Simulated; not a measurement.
# Charge states of F_i in VO₂F

An F interstitial, placed in a void with 6 neighbours (F_i) in VO₂F (Cc), in a supercell of 64 atoms. The total energies were computed with r²SCAN, at geometries from PBEsol. Formation energies are given with chemical potentials of the pure elements. For F this is the F-rich limit, where the defect costs the least; other conditions shift all charge states alike. Each straight piece belongs to one charge state, whose charge is the slope; dots mark the transition levels.

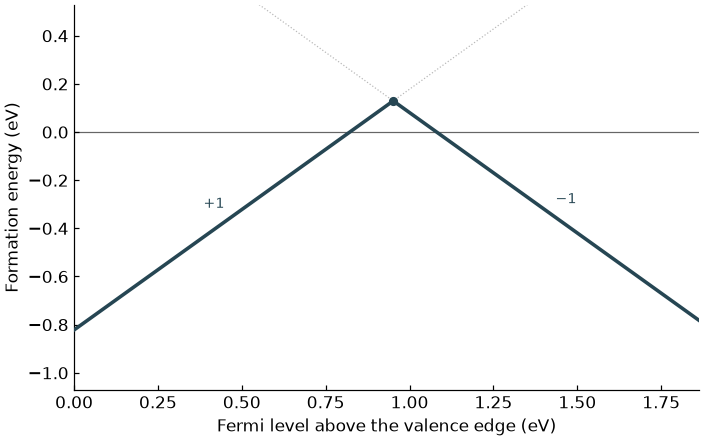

## Read from the plot

1. Which charge state is the lowest with the Fermi level 1.5 eV above the valence edge, and what does the defect cost there?
2. Where is the level ε(+1/−1)?

## Answers

1. −1, at −0.42 eV.
2. 0.95 eV above the valence edge, which is 0.91 eV below the conduction edge.

Where a line runs below zero the crystal would take up the defect until the Fermi level has moved. Charge states from +1 to −1 were run. Only this site was run; in some charge states another one may be lower. The corrections for finite cell size reach 0.12 eV. The gap is 1.86 eV in r²SCAN, as a rule still less than the measured one. The host's structure is taken as given; whether VO₂F has it at room conditions isn't tested.

Measured cost of this study's runs, whether or not they are used above, all on 4 threads of Arm Neoverse V1, shared host:

| run | level | formula | atoms | charge | k-mesh | cutoff | wall time |
| --- | --- | --- | --- | --- | --- | --- | --- |
| SCF | r2SCAN | V16O32F17 | 65 | -1 | 1×1×1 | 500 eV | 53 s |
| SCF and fields at the nuclei | r2SCAN, spin-polarised | V16O32F17 | 65 | 0 | 1×1×1 | 500 eV | 2.7 min |
| SCF | r2SCAN | V16O32F17 | 65 | +1 | 1×1×1 | 500 eV | 52 s |
| SCF and fields at the nuclei | r2SCAN, spin-polarised | V16O32F17 | 65 | +1 | 1×1×1 | 500 eV | 2.8 min |
| SCF and bands | r2SCAN | VO2F | 8 | 0 | 2×2×2 | 500 eV | 27 s |
| place-levels (post-processing) | r2SCAN | V16O32F17 | 65 | 0 | – | – | 0.26 s |

Each time is that of one step. Some steps read the files of earlier runs, which need not all be listed here.
